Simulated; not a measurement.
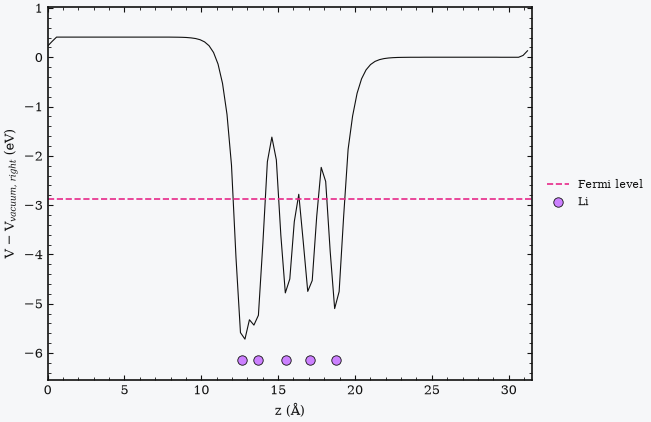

Plane-averaged electrostatic potential energy of an electron across the slab; circles at the bottom mark the heights of the atoms.

Input of the run:

```
crystal:
  lattice:
    - [3.5538092279, 0.0, 0.0]
    - [0.0, 3.5538092279, 0.0]
    - [0.0, 0.0, 31.5204005589]
  atoms:
    - { symbol: Li, position: [0.2606165651, -0.2606165651, 0.5629524756] }
    - { symbol: Li, position: [0.7595147168, 0.2404852832, 0.5302808256] }
    - { symbol: Li, position: [-0.2388193731, 1.2388193731, 0.6221765266] }
    - { symbol: Li, position: [0.2638290584, 0.7361709416, 0.6706477687] }
    - { symbol: Li, position: [-0.236315971, 1.236315971, 0.724798924] }
basis:
  ecutwfc: 420
kpoints:
  mp_grid: { grid: [10, 10, 1] }
hamiltonian:
  xc: pbesol
scf:
  occupations: { method: gaussian, width: 0.1 }
output:
  forces: true
  stress: true
  eigenvalues: true
efield:
  axis: 3
  dipole_correction: true
  ramp_width: 0.04
```

Launched with:
```bash
dft run input.yaml --threads 4 --pin off --max-ram 10240MiB --backend cpu --events-out ev --progress --plain --runs-dir out
```

> Read off the work function of each face.

The work function is 2.88 eV at the right face and 3.29 eV at the left.

> Do the two faces differ, and what does that say about the slab's dipole?

The vacuum level is 0.41 eV higher at the left than at the right, so the slab carries a dipole along its normal; the ramp in the vacuum, at or near the edge of the plot, is the dipole correction that keeps each side flat.

> How thick are slab and vacuum?

The outermost atoms are 6.1 Å apart, which leaves 25.4 Å of vacuum in a cell 31.5 Å high.

The atoms aren't at rest in this cell (largest force 0.6 eV/Å), so the relaxed material can differ.

The PBEsol single point behind this (5 atoms in its input) took 3.6 s of wall time on 4 threads of Arm Neoverse V1, with a peak memory of 0.54 GiB. The host was shared with other jobs. The program was a development build.
